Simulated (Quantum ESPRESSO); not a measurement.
# KMgF₃: infrared lines

KMgF₃, cubic, space group Pm3̄m (No. 221), with a = 4.053 Å. Zone-centre modes computed with PBE in Quantum ESPRESSO, at the computed lattice constants. Each line is drawn with a width of 6 cm⁻¹, chosen for the plot; the lines are those of transverse modes, and the longitudinal ones of polar modes lie higher.

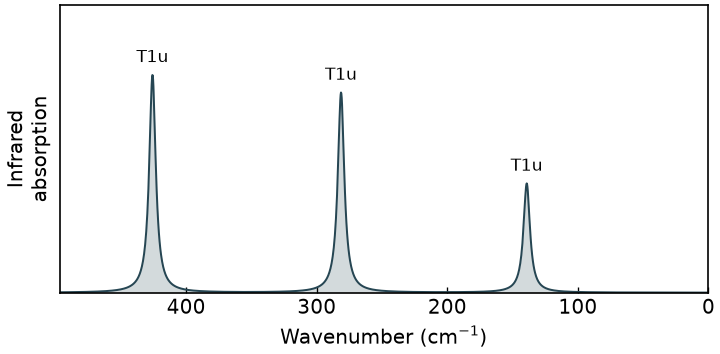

The primitive cell has five atoms, so there are 12 optical modes at the zone centre; they fall on four frequencies. In the infrared spectrum the T1u mode at 425.8 cm⁻¹ is the strongest.

| frequency (cm⁻¹) | modes | symmetry | infrared (strongest = 100) |
| --- | --- | --- | --- |
| 139.2 | 3 | T1u | 50 |
| 180.6 | 3 | T2u | 0 |
| 281.4 | 3 | T1u | 92 |
| 425.8 | 3 | T1u | 100 |

Wall times in the study that this comes from, which may hold more runs than are used here (PBE, KMgF3, 5 atoms, k-mesh 8×8×8, cutoff 55 Ry), on shared hosts:

| program | run | hardware | wall time |
| --- | --- | --- | --- |
| Quantum ESPRESSO's pw.x | SCF | 4 MPI ranks of Arm Neoverse N1 | 35 s |
| Quantum ESPRESSO's ph.x | phonons by linear response | 4 MPI ranks of Arm Neoverse N1 | 23 min |
| Quantum ESPRESSO's dynmat.x | zone-centre modes, IR and Raman | 1 thread of Arm Neoverse N1 | 0.5 s |

Each time is that of one step. Some steps read the files of earlier runs, which need not all be listed here.

[This study's Quantum ESPRESSO runs used version 7.5.]
